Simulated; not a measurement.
# Density of states and valence spectrum of 1T-TiSe₂ monolayer

1T-TiSe₂ monolayer, with a = 3.536 Å in the plane. Computed with PBE (a plane-wave cutoff of 420 eV and 18 × 18 × 1 k-points). Each shell's density of states is weighted with its atomic cross section and its angular factor (linearly polarised light, analyser at 30°) and broadened (Gaussian of 0.1 eV, Lorentzian of 0.2 eV). Atoms further below the surface count less.

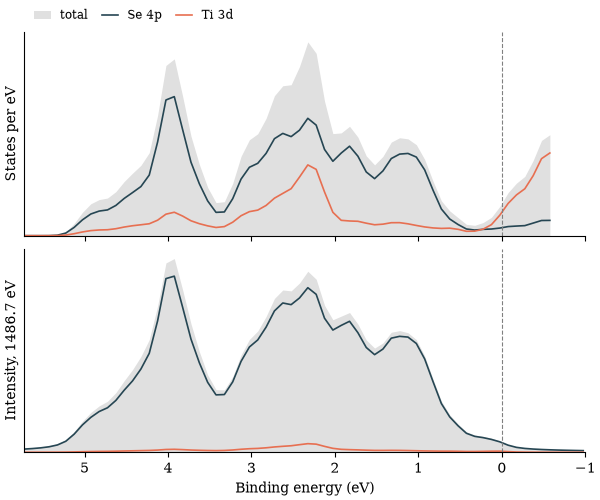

Of the filled states in the plot 71 % are Se 4p, but they give 92 % of the intensity that these states yield at 1486.7 eV, since their cross section per electron is the larger one. In the plot the spectrum peaks at 1.2 eV (Se 4p, 96 %), 1.8 eV (Se 4p, 94 %), 2.3 eV (Se 4p, 91 %) and 3.9 eV (Se 4p, 91 %). Another strong line lies outside the plot: Se 4s at 12.3 eV.

The levels are Kohn–Sham ones, so measured peaks can lie elsewhere, and satellites and background are missing. By the usual oxidation states every shell is full or empty here, so PBE may have closed a gap that the real material has. The real material distorts into a charge-density wave below some temperature, which this small cell can't hold.

The run (SCF, bands and DOS, PBE, TiSe2, 3 atoms, k-mesh 18×18×1, cutoff 420 eV) took 7.4 s on 4 threads of Arm Neoverse V2, shared host.
